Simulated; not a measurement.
# SnO₂: does the functional matter for S of holes?

SnO₂ in the tetragonal space group P4₂/mnm; a = 4.769 Å and c = 3.211 Å. The same cell, computed in the unnamed code with PBEsol and r²SCAN; rigid bands, constant relaxation time.

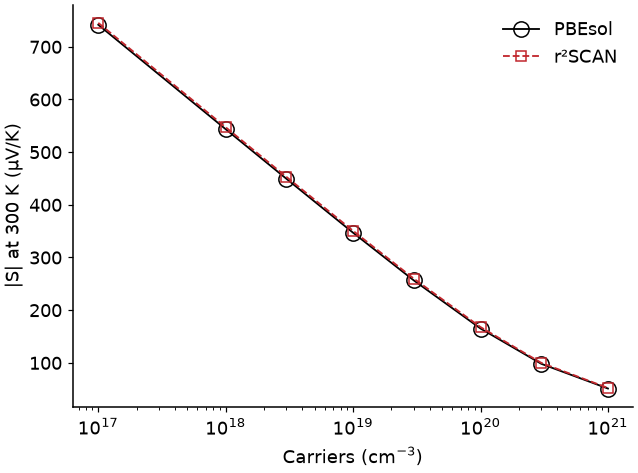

| functional | gap (eV) | |S| at 10²⁰ cm⁻³ (µV/K) |
| --- | --- | --- |
| PBEsol | 0.92 | 165 |
| r²SCAN | 1.70 | 168 |

The gap ranges from 0.92 to 1.70 eV, but |S| of holes at 10²⁰ cm⁻³ differs by only 3 µV/K: with one kind of carrier S depends on the shape of its own band edge, not on the gap. The bands have no spin–orbit coupling, which in a crystal with Sn shifts and splits the band edges somewhat.

Wall times in the study that this comes from, which may hold more runs than are used here (unnamed code, SnO2, 12 atoms, cutoff 600 eV), all on 4 threads of Arm Neoverse V2, shared host:

| run | level | k-mesh | dense mesh | runs | wall time |
| --- | --- | --- | --- | --- | --- |
| SCF | PBEsol | 4×4×4 | – | 1 | 3.5 s |
| cell relaxation | PBEsol | 6×6×6 | – | 2 | 35 to 44 s each |
| SCF, dense-mesh levels and bands, from a saved state | PBEsol | 6×6×6 | 8×8×8 | 1 | 27 s |
| SCF and states at listed k-points, from a saved state | PBEsol | 6×6×6 | – | 1 | 23 s |
| SCF | r2SCAN | 6×6×6 | – | 1 | 16 s |
| SCF, dense-mesh levels and bands, from a saved state | r2SCAN | 6×6×6 | 8×8×8 | 1 | 36 s |
| SCF and states at listed k-points, from a saved state | r2SCAN | 6×6×6 | – | 1 | 30 s |

Each time is that of one step. Some steps read the files of earlier runs, which need not all be listed here.
